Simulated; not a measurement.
ZrCoF6, space group Fm-3m: site moment.

Level of theory: PBEsol with U = 4.55 eV on Co d; plane-wave spin-polarised DFT, collinear, default PAW files, self-consistent single point. Run with cutoff 420 eV, 8×8×8 k-mesh, Fermi-Dirac occupations, smearing width 0.1 eV, initial order ferro +, supercell matrix ([1, 0, 0], [0, 1, 0], [0, 0, 1]), start orbitals atoms, PAW set soft 2, starting moments 0 3 0 0 0 0 0 0 μB. The run is spin-polarised, with a total moment of 3.00 μB a cell. The program's warnings: reached outside group. Functional: PBEsol with U = 4.55 eV on Co d. The state is ferromagnetic and need not be the lowest. The cell is a database entry; whether it is the phase that this substance takes at low temperature was not checked, so the results belong to this structure alone.

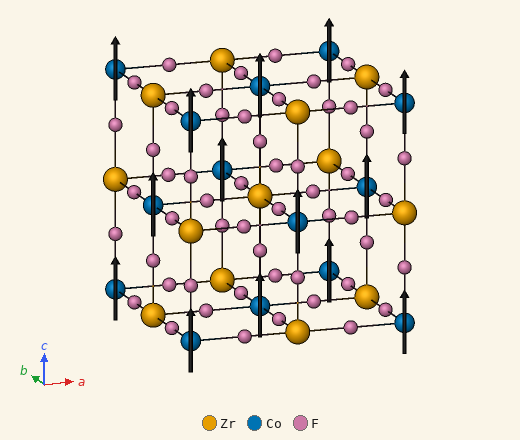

Site moment as arrows, the longest 2.63 μB. Up and down stand for the sign. Arrows give size and sign along the axis of quantisation, drawn up and down the page. Some periodic images of atoms are drawn too.

Question: What does this show?

Of the site moment by atom, the largest in size is 2.63 μB, on Co2. The site moments add up to 2.78 μB, near the cell's 3.00 μB; the rest lies between the atoms. Symmetry leaves 3 kinds of site among the 8 atoms, and equivalent atoms carry values of equal size.

The run (SCF, PBEsol+U, spin-polarised, ZrCoF6, 8 atoms, k-mesh 8×8×8, cutoff 420 eV) took 2 min on 4 threads of Arm Neoverse V2, shared host.

[Hosts, paths, dates, database ids (printed as entryN), source tags and the programs' standing remarks are cut or masked in the printed files.]

[Where a cell is said to come from a database of computed structures, the database is the Materials Project.]
